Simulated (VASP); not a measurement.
# Counting the atoms in a cell of AlCr₂

AlCr₂ in the tetragonal space group I4/mmm; a = 2.894 Å and c = 8.498 Å. Cell and atoms were relaxed with LDA in VASP.

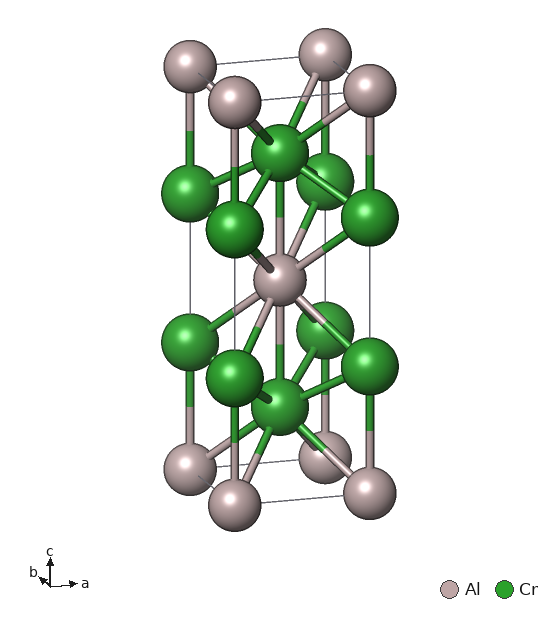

The picture shows more atoms than one cell owns: a corner is shared by eight cells, an edge by four and a face by two. That gives:

| element | place | drawn | share of each | atoms |
| --- | --- | --- | --- | --- |
| Al | at a corner | 8 | 1/8 | 1 |
| Al | inside | 1 | 1 | 1 |
| Cr | on an edge | 8 | 1/4 | 2 |
| Cr | inside | 2 | 1 | 2 |

So the cell holds 2 Al and 4 Cr, which is two formula units of AlCr₂.

Its volume is 71.15 Å³ and the atoms in it weigh 261.95 u, so the density is 261.95 × 1.6605 / 71.15 = 6.11 g/cm³.

The run (VASP, cell relaxation, LDA, spin-polarised, AlCr2, 3 atoms, k-mesh 16×16×16, cutoff 450 eV) took 6.2 min on 4 MPI ranks of Intel Xeon 6975P-C (Granite Rapids), shared host.
